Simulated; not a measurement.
## LaCoSi2: geometry relaxation (part 1 of 2)

The run: geometry relaxation of LaCoSi2 (8 atoms in the cell). Method and program: DFT PBEsol, scalar-relativistic, plane waves, PAW, no spin polarisation.

The structure derives from a Materials Project entry.

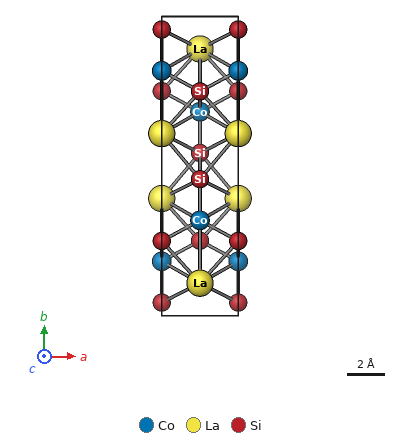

Figure 1. The starting structure (ball-and-stick view of the cell 2 times as large as that of the calculation, set on its symmetry axes, along the c axis). An atom can appear more than once, as a periodic image.

The input:
```yaml
crystal:
  lattice:
    - [2.12279531, -8.30499048, 0.0]
    - [2.12279531, 8.30499048, 0.0]
    - [0.0, 0.0, 4.09764862]
  atoms:
    - { symbol: Co, position: [0.81844467, 0.18155533, 0.25] }
    - { symbol: Co, position: [0.18155533, 0.81844467, 0.75] }
    - { symbol: La, position: [0.60858004, 0.39141996, 0.25] }
    - { symbol: La, position: [0.39141996, 0.60858004, 0.75] }
    - { symbol: Si, position: [0.95628885, 0.04371115, 0.25] }
    - { symbol: Si, position: [0.04371115, 0.95628885, 0.75] }
    - { symbol: Si, position: [0.24957054, 0.75042946, 0.25] }
    - { symbol: Si, position: [0.75042946, 0.24957054, 0.75] }
basis:
  ecutwfc: 420
kpoints:
  mp_grid: { grid: [8, 8, 8] }
hamiltonian:
  xc: pbesol
scf:
  occupations: { method: gaussian, width: 0.05 }
output:
  forces: true
  stress: true
  eigenvalues: true
relax:
  adjacent_minimum: "off"
  f_tol: 0.005
  max_steps: 80
  cell: { stress_tol: 0.05 }
```

Machine: 8 threads of Arm Neoverse V1, 24 GiB of memory available, shared host.

Launched with:
```bash
dft run input.yaml --threads 8 --pin off --max-ram 14336MiB --backend cpu --events-out ev --progress --plain --runs-dir out
```

Log:
```
basis.fft_grid_basis auto: the FFT boxes are laid along the combinations [[1, 1, 0], [0, 1, 0], [0, 0, 1]] of the cell's own vectors, 4.246, 8.572 and 4.098 Å long. The dense box has 30×60×30 points. Along the cell's own vectors, as sized, it would have 60×60×30, 2.00 times as many. Of the 8 symmetry operations that the crystal satisfies within crystal.symmetry.tolerance (time reversal apart; of a slab, those that keep its plane) the dense box along the cell's own vectors carries 8, and the one as laid loses 4 of those. basis.fft_grid_basis: typed keeps the cell's own vectors: state it where this run's energies or levels are differenced outside the engine with another run's, or held beside a run that keeps those vectors.
Engine: dft, aarch64-unknown-linux-gnu
Pseudopotentials: kind: paw
Pseudopotential: Co, paw, valence charge 17, recommended cutoff 420 eV (normal), Co.paw
Pseudopotential: La, paw, valence charge 11, recommended cutoff 420 eV (normal), La.paw
Pseudopotential: Si, paw, valence charge 4, recommended cutoff 420 eV (normal), Si.paw
Functional definition: PBEsol
  exchange = pbesol_x
  correlation = pbesol_c
Crystal: 8 atoms, lattice volume = 144.481 Å³
Basis set: ecut = 420 eV, 2821 PW (Γ), FFT grids on a1+a2, a2, a3, exchange–correlation on 60×120×60 points (8 copies of the dense FFT grid, shifted against one another)
Bands: 44, of which v1, the nominal top of the filled ones, is band 36 counted from 1 (35 counted from 0)
Symmetry: 8 space group operations
Space group: Cmcm (ITA 63), of the structure as read, at distance tolerance 5.2e-5 Å
k-points: 105 of 512
Non-local potential: Co, projectors of the file, l = 0: 3, l = 1: 2, l = 2: 3, l = 3: 1
Non-local potential: La, projectors of the file, l = 0: 3, l = 1: 2, l = 2: 2, l = 3: 3
Non-local potential: Si, projectors of the file, l = 0: 2, l = 1: 2, l = 2: 2
PAW form: soft (Blöchl's): semilocal exchange-correlation on the pseudo side does not see the compensation charge
PAW frozen core: Co, regenerated for the run's functional, and the local potential with it (the file was generated under x = pbe(κ = 0.804, μ = 0.2195149727645171), c = pbe(β = 0.06672455060314922))
PAW frozen core: La, regenerated for the run's functional, and the local potential with it (the file was generated under x = pbe(κ = 0.804, μ = 0.2195149727645171), c = pbe(β = 0.06672455060314922))
PAW frozen core: Si, regenerated for the run's functional, and the local potential with it (the file was generated under x = pbe(κ = 0.804, μ = 0.2195149727645171), c = pbe(β = 0.06672455060314922))
PAW one-centre angular grid: Co, 590 points (default); XC on 64 Gauss nodes
PAW one-centre angular grid: La, 590 points (default); XC on 64 Gauss nodes
PAW one-centre angular grid: Si, 110 points (default); XC on 64 Gauss nodes
Initial density: superposition of atomic densities (neutral atoms: chi_scale 0, normalization atom), corrected by the library's trained network
Initial wavefunctions: pseudopotential atomic-orbital guess
Functional: x = pbesol(κ = 0.804, μ = 0.12345679012345678), c = pbesol(β = 0.046)
SCF iter   1: F=—  HF=-25000.820636 eV  |F-HF|=—  |Δ(HF+E_count)|=         —  Δρ=8.88e-3  dr2=9.66e-2  ethr=1.77e-3  ⟨swp⟩=7.5  Hψ=20344  notcnv=0  defer=25
preconditioner: auto → Kerker (q_TF=auto, 2.429 Å⁻¹)  [metal: Δε(μ)=0.018 eV  Ē_g=7.715 eV  σ=0.050 eV  W_gap=0.19  n_scr=44 (ndim 8)  ℏωp=22.3 eV  f_vac=0.000  D(μ)=4.16/eV (n_scr^D=32)]
SCF iter   2: F=—  HF=-25000.807883 eV  |F-HF|=—  |Δ(HF+E_count)|=   1.28e-2  Δρ=2.88e-3  dr2=3.06e-2  ethr=1.34e-4  ⟨swp⟩=2.7  Hψ=9748  notcnv=0  defer=282
SCF iter   3: F=—  HF=-25000.803337 eV  |F-HF|=—  |Δ(HF+E_count)|=   4.55e-3  Δρ=9.59e-4  dr2=6.35e-3  ethr=4.26e-5  ⟨swp⟩=2.2  Hψ=6486  notcnv=0  defer=282
SCF iter   4: F=—  HF=-25000.802510 eV  |F-HF|=—  |Δ(HF+E_count)|=   8.27e-4  Δρ=2.17e-4  dr2=2.42e-4  ethr=8.82e-6  ⟨swp⟩=2.0  Hψ=5985  notcnv=0  defer=282
SCF iter   5: F=—  HF=-25000.802481 eV  |F-HF|=—  |Δ(HF+E_count)|=   2.90e-5  Δρ=8.49e-5  dr2=1.70e-5  ethr=3.36e-7  ⟨swp⟩=2.0  Hψ=6929  notcnv=0  defer=282
SCF iter   6: F=—  HF=-25000.802501 eV  |F-HF|=—  |Δ(HF+E_count)|=   2.05e-5  Δρ=6.38e-5  dr2=5.19e-6  ethr=2.37e-8  ⟨swp⟩=2.4  Hψ=8054  notcnv=0  defer=284
SCF iter   7: F=—  HF=-25000.802500 eV  |F-HF|=—  |Δ(HF+E_count)|=   1.01e-6  Δρ=2.38e-5  dr2=7.56e-7  ethr=7.21e-9  ⟨swp⟩=2.0  Hψ=5965  notcnv=0  defer=284
SCF iter   8: F=-25000.802500 eV  HF=-25000.802500 eV  |F-HF|=8.21e-8  |Δ(HF+E_count)|=   2.59e-8  Δρ=8.41e-6  dr2=9.05e-8  ethr=1.39e-10  ⟨swp⟩=12.2  Hψ=21723  notcnv=0
SCF 1 converged in 8 iterations: F = -25000.802500 eV  dr2 = 9.05e-8
  greatest PAW one-centre occupation: 1.000 electrons in one spin orbital (limit 2), on the Co atom at site 1 (counted from 0), in its partial waves of l = 1
relax step   1: F+E_penalty+E_count = -25000.80250022 eV  Δ(F+E_penalty+E_count) = +0.000e0 eV  max|allowed force component| = 1.134e-1 eV/Å  Δτ_max = 0.0000 Å  P = -4.156 GPa  Ω = 144.481 Å³  (8 SCF iters, dr2 threshold 1.00e-7 eV, accepted)
Crystal: 8 atoms, lattice volume = 138.560 Å³
Basis set: ecut = 420 eV, 2709 PW (Γ), FFT grids on a1+a2, a2, a3, exchange–correlation on 60×120×60 points (8 copies of the dense FFT grid, shifted against one another)
Initial density: handed on by an earlier stage of this run
Initial wavefunctions: those handed on with the density
iter 1 solved again at ethr=1.80e-4 eV; its pass at ethr=3.10e-3 eV (dr2=1.29e-1 eV) is discarded
SCF iter   1: F=—  HF=-25000.882325 eV  |F-HF|=—  |Δ(HF+E_count)|=         —  Δρ=1.01e-2  dr2=1.36e-1  ethr=1.80e-4  ⟨swp⟩=2.0  Hψ=27935  notcnv=0
preconditioner: auto → Kerker (q_TF=auto, 2.446 Å⁻¹)  [metal: Δε(μ)=0.003 eV  Ē_g=7.829 eV  σ=0.050 eV  W_gap=0.04  n_scr=36 (ndim 8)  ℏωp=22.7 eV  f_vac=0.000  D(μ)=3.41/eV (n_scr^D=18)]
SCF iter   2: F=—  HF=-25000.871786 eV  |F-HF|=—  |Δ(HF+E_count)|=   1.05e-2  Δρ=2.12e-3  dr2=1.27e-2  ethr=1.80e-4  ⟨swp⟩=2.3  Hψ=5502  notcnv=0
SCF iter   3: F=—  HF=-25000.870148 eV  |F-HF|=—  |Δ(HF+E_count)|=   1.64e-3  Δρ=7.40e-4  dr2=2.16e-3  ethr=1.77e-5  ⟨swp⟩=2.2  Hψ=7136  notcnv=0
SCF iter   4: F=—  HF=-25000.869845 eV  |F-HF|=—  |Δ(HF+E_count)|=   3.03e-4  Δρ=4.04e-4  dr2=2.47e-4  ethr=3.00e-6  ⟨swp⟩=2.0  Hψ=6979  notcnv=0
SCF iter   5: F=—  HF=-25000.869826 eV  |F-HF|=—  |Δ(HF+E_count)|=   1.85e-5  Δρ=1.11e-4  dr2=1.45e-5  ethr=3.43e-7  ⟨swp⟩=2.0  Hψ=6258  notcnv=0
SCF iter   6: F=-25000.869826 eV  HF=-25000.869826 eV  |F-HF|=5.19e-7  |Δ(HF+E_count)|=   6.78e-8  Δρ=2.28e-5  dr2=6.59e-7  ethr=1.11e-9  ⟨swp⟩=8.2  Hψ=26138  notcnv=0
SCF 2 converged in 6 iterations: F = -25000.869826 eV  dr2 = 6.59e-7
relax step   2: F+E_penalty+E_count = -25000.86982584 eV  Δ(F+E_penalty+E_count) = -6.733e-2 eV  max|allowed force component| = 1.240e-1 eV/Å  Δτ_max = 0.0178 Å  P = +0.615 GPa  Ω = 138.560 Å³  energy of the carried Pulay correction = +1.551e-3 eV  (6 SCF iters, dr2 threshold 8.00e-7 eV, accepted)
Crystal: 8 atoms, lattice volume = 139.340 Å³
Basis set: ecut = 420 eV, 2713 PW (Γ), FFT grids on a1+a2, a2, a3, exchange–correlation on 60×120×60 points (8 copies of the dense FFT grid, shifted against one another)
iter 1 solved again at ethr=5.55e-6 eV; its pass at ethr=3.10e-3 eV (dr2=3.99e-3 eV) is discarded
SCF iter   1: F=—  HF=-25000.874600 eV  |F-HF|=—  |Δ(HF+E_count)|=         —  Δρ=1.22e-3  dr2=4.10e-3  ethr=5.55e-6  ⟨swp⟩=2.2  Hψ=26291  notcnv=0
preconditioner: auto → Kerker (q_TF=auto, 2.444 Å⁻¹)  [metal: Δε(μ)=0.003 eV  Ē_g=7.818 eV  σ=0.050 eV  W_gap=0.03  n_scr=36 (ndim 8)  ℏωp=22.7 eV  f_vac=0.000  D(μ)=3.39/eV (n_scr^D=18)]
SCF iter   2: F=—  HF=-25000.874080 eV  |F-HF|=—  |Δ(HF+E_count)|=   5.20e-4  Δρ=6.25e-4  dr2=2.01e-3  ethr=5.55e-6  ⟨swp⟩=1.0  Hψ=4620  notcnv=0
SCF iter   3: F=—  HF=-25000.873746 eV  |F-HF|=—  |Δ(HF+E_count)|=   3.33e-4  Δρ=2.57e-4  dr2=1.75e-4  ethr=2.79e-6  ⟨swp⟩=2.1  Hψ=6273  notcnv=0
SCF iter   4: F=—  HF=-25000.873726 eV  |F-HF|=—  |Δ(HF+E_count)|=   2.03e-5  Δρ=9.21e-5  dr2=1.67e-5  ethr=2.43e-7  ⟨swp⟩=2.0  Hψ=6809  notcnv=0
SCF iter   5: F=—  HF=-25000.873725 eV  |F-HF|=—  |Δ(HF+E_count)|=   1.48e-6  Δρ=3.73e-5  dr2=1.88e-6  ethr=2.32e-8  ⟨swp⟩=2.3  Hψ=7414  notcnv=0
SCF iter   6: F=-25000.873724 eV  HF=-25000.873724 eV  |F-HF|=6.44e-8  |Δ(HF+E_count)|=   1.89e-7  Δρ=7.76e-6  dr2=6.76e-8  ethr=1.11e-9  ⟨swp⟩=8.5  Hψ=21761  notcnv=0
SCF 3 converged in 6 iterations: F = -25000.873724 eV  dr2 = 6.76e-8
relax step   3: F+E_penalty+E_count = -25000.87372433 eV  Δ(F+E_penalty+E_count) = -3.898e-3 eV  max|allowed force component| = 3.521e-2 eV/Å  Δτ_max = 0.0109 Å  P = -0.057 GPa  Ω = 139.340 Å³  energy of the carried Pulay correction = +1.343e-3 eV  (6 SCF iters, dr2 threshold 8.00e-7 eV, accepted)
Crystal: 8 atoms, lattice volume = 139.374 Å³
Basis set: ecut = 420 eV, 2717 PW (Γ), FFT grids on a1+a2, a2, a3, exchange–correlation on 60×120×60 points (8 copies of the dense FFT grid, shifted against one another)
iter 1 solved again at ethr=5.44e-6 eV; its pass at ethr=3.10e-3 eV (dr2=3.92e-3 eV) is discarded
SCF iter   1: F=—  HF=-25000.874458 eV  |F-HF|=—  |Δ(HF+E_count)|=         —  Δρ=9.05e-4  dr2=4.11e-3  ethr=5.44e-6  ⟨swp⟩=2.0  Hψ=25683  notcnv=0
preconditioner: auto → Kerker (q_TF=auto, 2.444 Å⁻¹)  [metal: Δε(μ)=0.034 eV  Ē_g=7.821 eV  σ=0.050 eV  W_gap=0.33  n_scr=36 (ndim 8)  ℏωp=22.7 eV  f_vac=0.000  D(μ)=3.30/eV (n_scr^D=18)]
SCF iter   2: F=—  HF=-25000.874107 eV  |F-HF|=—  |Δ(HF+E_count)|=   3.51e-4  Δρ=5.01e-4  dr2=1.74e-3  ethr=5.44e-6  ⟨swp⟩=1.0  Hψ=4620  notcnv=0
SCF iter   3: F=—  HF=-25000.873864 eV  |F-HF|=—  |Δ(HF+E_count)|=   2.43e-4  Δρ=9.24e-5  dr2=3.96e-5  ethr=2.41e-6  ⟨swp⟩=2.4  Hψ=6491  notcnv=0
SCF iter   4: F=—  HF=-25000.873876 eV  |F-HF|=—  |Δ(HF+E_count)|=   1.17e-5  Δρ=6.96e-5  dr2=5.15e-6  ethr=5.50e-8  ⟨swp⟩=2.1  Hψ=7719  notcnv=0
SCF iter   5: F=—  HF=-25000.873876 eV  |F-HF|=—  |Δ(HF+E_count)|=   4.69e-7  Δρ=2.73e-5  dr2=8.02e-7  ethr=7.16e-9  ⟨swp⟩=2.0  Hψ=6414  notcnv=0
SCF iter   6: F=-25000.873875 eV  HF=-25000.873876 eV  |F-HF|=4.77e-8  |Δ(HF+E_count)|=   7.91e-8  Δρ=6.42e-6  dr2=6.81e-8  ethr=1.22e-10  ⟨swp⟩=6.5  Hψ=23669  notcnv=0
SCF 4 converged in 6 iterations: F = -25000.873875 eV  dr2 = 6.81e-8
relax step   4: F+E_penalty+E_count = -25000.87387546 eV  Δ(F+E_penalty+E_count) = -1.511e-4 eV  max|allowed force component| = 3.069e-2 eV/Å  Δτ_max = 0.0058 Å  P = -0.028 GPa  Ω = 139.374 Å³  energy of the carried Pulay correction = +1.334e-3 eV  (6 SCF iters, dr2 threshold 8.75e-8 eV, accepted)
Crystal: 8 atoms, lattice volume = 139.348 Å³
iter 1 solved again at ethr=2.27e-7 eV; its pass at ethr=3.10e-3 eV (dr2=1.63e-4 eV) is discarded
SCF iter   1: F=—  HF=-25000.874400 eV  |F-HF|=—  |Δ(HF+E_count)|=         —  Δρ=3.20e-4  dr2=1.91e-4  ethr=2.27e-7  ⟨swp⟩=3.0  Hψ=27490  notcnv=0
preconditioner: auto → Kerker (q_TF=auto, 2.444 Å⁻¹)  [metal: Δε(μ)=0.001 eV  Ē_g=7.820 eV  σ=0.050 eV  W_gap=0.01  n_scr=36 (ndim 8)  ℏωp=22.7 eV  f_vac=0.000  D(μ)=3.37/eV (n_scr^D=18)]
SCF iter   2: F=—  HF=-25000.874386 eV  |F-HF|=—  |Δ(HF+E_count)|=   1.39e-5  Δρ=1.88e-4  dr2=7.93e-5  ethr=2.27e-7  ⟨swp⟩=1.0  Hψ=4620  notcnv=0
SCF iter   3: F=—  HF=-25000.874368 eV  |F-HF|=—  |Δ(HF+E_count)|=   1.88e-5  Δρ=2.35e-5  dr2=9.61e-7  ethr=1.10e-7  ⟨swp⟩=2.4  Hψ=6702  notcnv=0
iter 4 did not close the SCF: its close was put off for the readings that it lacked (scf_convergence_deferred on its scf_iter line)
SCF iter   4: F=-25000.874367 eV  HF=-25000.874367 eV  |F-HF|=1.56e-7  |Δ(HF+E_count)|=   1.54e-7  Δρ=1.05e-5  dr2=1.77e-7  ethr=1.33e-9  ⟨swp⟩=2.1  Hψ=7597  notcnv=0
iter 5 did not close the SCF: its close was put off for the readings that it lacked (scf_convergence_deferred on its scf_iter line)
SCF iter   5: F=-25000.874367 eV  HF=-25000.874367 eV  |F-HF|=1.85e-8  |Δ(HF+E_count)|=   2.29e-8  Δρ=4.39e-6  dr2=2.29e-8  ethr=2.46e-10  ⟨swp⟩=2.0  Hψ=6981  notcnv=0
SCF iter   6: F=-25000.874367 eV  HF=-25000.874367 eV  |F-HF|=2.12e-9  |Δ(HF+E_count)|=   2.43e-9  Δρ=1.62e-6  dr2=2.57e-9  ethr=3.17e-11  ⟨swp⟩=4.4  Hψ=17168  notcnv=0
SCF 5 converged in 6 iterations: F = -25000.874367 eV  dr2 = 2.57e-9
relax step   5: F+E_penalty+E_count = -25000.87436738 eV  Δ(F+E_penalty+E_count) = -4.919e-4 eV  max|allowed force component| = 3.991e-3 eV/Å  Δτ_max = 0.0026 Å  P = -0.013 GPa  Ω = 139.348 Å³  energy of the carried Pulay correction = +1.341e-3 eV  (6 SCF iters, dr2 threshold 2.28e-7 eV, accepted)
Initial wavefunctions: pseudopotential atomic-orbital guess (no wavefunctions were taken with the density)
iter 1 solved again at ethr=4.56e-6 eV; its pass at ethr=3.10e-3 eV (dr2=3.28e-3 eV) is discarded
SCF iter   1: F=—  HF=-25000.873260 eV  |F-HF|=—  |Δ(HF+E_count)|=         —  Δρ=8.53e-5  dr2=1.43e-6  ethr=4.56e-6  ⟨swp⟩=2.8  Hψ=29812  notcnv=0
eigensolver tolerance schedule: the retry pair's looser diagonalisation over-reported the residual by 2291.45 of it (diagonalisation noise at an unbounded share of the residual, at the tolerance the schedule requests for it); recorded, not acted on — ethr = c·dr2/N_el stays at c = 1.0e-1
preconditioner: auto → Kerker (q_TF=auto, 2.444 Å⁻¹)  [metal: Δε(μ)=0.001 eV  Ē_g=7.820 eV  σ=0.050 eV  W_gap=0.02  n_scr=36 (ndim 8)  ℏωp=22.7 eV  f_vac=0.000  D(μ)=3.37/eV (n_scr^D=18)]
SCF iter   2: F=—  HF=-25000.873280 eV  |F-HF|=—  |Δ(HF+E_count)|=   2.01e-5  Δρ=6.36e-5  dr2=1.78e-6  ethr=1.99e-9  ⟨swp⟩=2.8  Hψ=9620  notcnv=0
SCF iter   3: F=—  HF=-25000.873280 eV  |F-HF|=—  |Δ(HF+E_count)|=   2.82e-7  Δρ=2.17e-5  dr2=3.97e-7  ethr=1.99e-9  ⟨swp⟩=2.1  Hψ=8260  notcnv=0
SCF iter   4: F=—  HF=-25000.873280 eV  |F-HF|=—  |Δ(HF+E_count)|=   2.95e-8  Δρ=2.94e-6  dr2=5.91e-9  ethr=5.51e-10  ⟨swp⟩=2.0  Hψ=5628  notcnv=0
SCF iter   5: F=—  HF=-25000.873280 eV  |F-HF|=—  |Δ(HF+E_count)|=   6.10e-9  Δρ=9.64e-7  dr2=1.63e-9  ethr=8.20e-12  ⟨swp⟩=2.0  Hψ=8400  notcnv=0
SCF iter   6: F=—  HF=-25000.873280 eV  |F-HF|=—  |Δ(HF+E_count)|=  5.09e-11  Δρ=5.26e-7  dr2=2.98e-10  ethr=2.26e-12  ⟨swp⟩=1.0  Hψ=4620  notcnv=0
SCF iter   7: F=-25000.873280 eV  HF=-25000.873280 eV  |F-HF|=1.82e-11  |Δ(HF+E_count)|=  1.46e-11  Δρ=6.47e-8  dr2=2.91e-12  ethr=1.00e-12  ⟨swp⟩=5.9  Hψ=18106  notcnv=0
SCF 6 converged in 7 iterations: F = -25000.873280 eV  dr2 = 2.91e-12
relax step   6: F+E_penalty+E_count = -25000.87327954 eV  Δ(F+E_penalty+E_count) = +1.088e-3 eV  max|allowed force component| = 3.970e-3 eV/Å  Δτ_max = 0.0000 Å  P = -0.026 GPa  Ω = 139.348 Å³  stress off target by 4.45e-2 GPa  SCF on the basis re-selected at this cell (its energy is not comparable with the rows above)  (7 SCF iters)
```

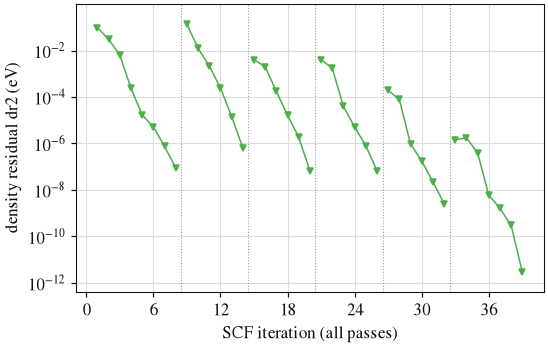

Figure 2. Convergence of the self-consistent field: density residual dr2 against the SCF iteration. The dotted lines part the SCF passes of the relaxation: geometry steps, rejected trials and re-solves on a re-selected basis. The 6 passes take 6 to 8 iterations each, 39 in all.

The PBEsol cell relaxation behind this (8 atoms in its input) needed 49 s of wall time on 8 threads of Arm Neoverse V1. The machine was shared, and the program was a development build.
